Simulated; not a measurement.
# NbSi₂: density of states, PBE, r²SCAN and RPBE

NbSi₂, hexagonal, space group P6₂22 (No. 180), with a = 4.819 Å and c = 6.592 Å. The same cell was run with PBE, r²SCAN and RPBE. Each set counts from its own Fermi level. Curves are smoothed (Gaussian, σ = 0.1 eV).

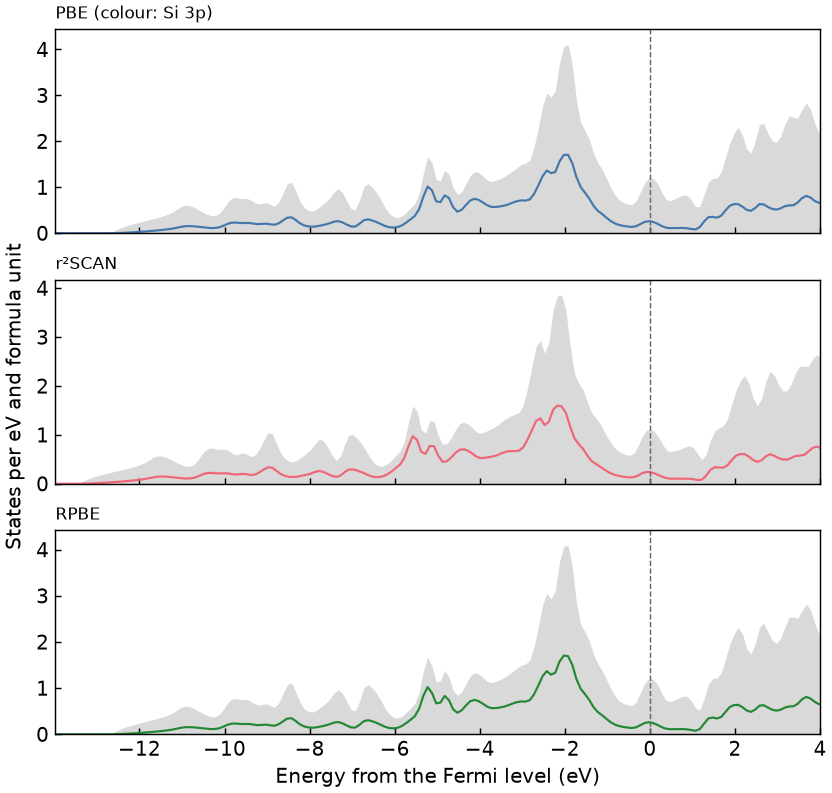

Means are taken over the group of filled bands that holds most of a shell.

| level | states at the Fermi level (per eV and formula unit) | mean energy of filled Si 3p (eV) | mean energy of filled Nb 4d (eV) |
| --- | --- | --- | --- |
| PBE | 1.3 | −4.18 | −3.02 |
| r²SCAN | 1.2 | −4.49 | −3.25 |
| RPBE | 1.3 | −4.19 | −3.02 |

Counted from the Fermi level, the filled Si 3p states lie at −4.18 eV on average with PBE and at −4.49 eV with r²SCAN.

Unless a measurement is named, the values are calculated.

Run times and hardware (SCF, bands and DOS, NbSi2, 9 atoms, k-mesh 12×12×6, dense mesh 12×12×8), all on 2 threads of Arm Neoverse V2, shared host:

| level | cutoff | wall time |
| --- | --- | --- |
| PBE | 420 eV | 95 s |
| r2SCAN | 500 eV | 2.6 min |
| RPBE | 420 eV | 88 s |
